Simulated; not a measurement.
# Ca interstitial in CsCaBr₃: how the atoms around it move

A Ca interstitial in CsCaBr₃, a crystal with space group Pm3̄m: charge state −1, in a supercell of 41 atoms whose total spin moment was set to 1 μB. The atoms were relaxed with PBEsol.

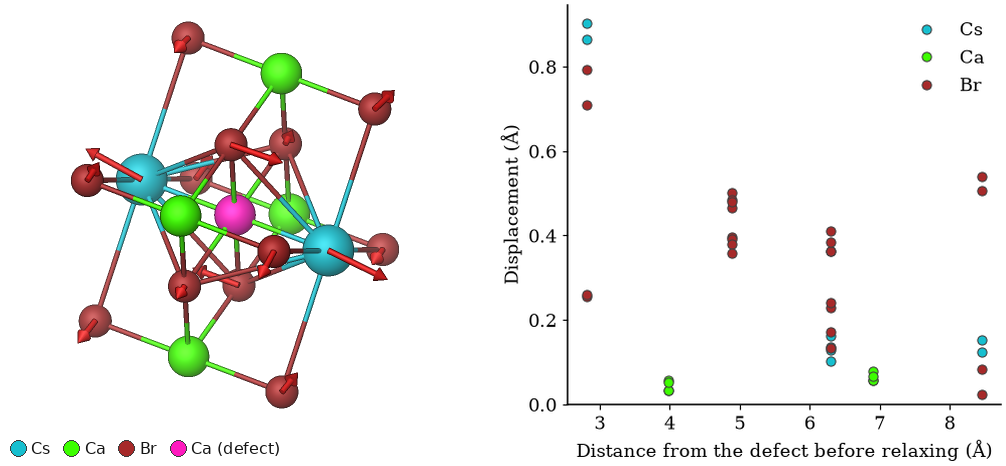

Left: the surroundings of the defect before relaxing, with arrows 2 times as long as the displacements. Right: how far each other atom moves.

The nearest neighbours of the Ca atom are two Cs and four Br. Their distance from it grows from 2.82 to 3.23 Å on average. They don't all do so alike: afterwards they lie between 2.94 and 3.69 Å away. The largest displacement of another atom is 0.90 Å; beyond 5.6 Å, half the shortest distance between a defect and its periodic image, no atom moves by more than 0.54 Å.

Run time: 12 min on 4 threads of Arm Neoverse V1, shared host (relaxation of atoms, PBEsol, spin-polarised, Cs8Ca9Br24, 41 atoms, charge -1, k-mesh 1×1×1, cutoff 420 eV).
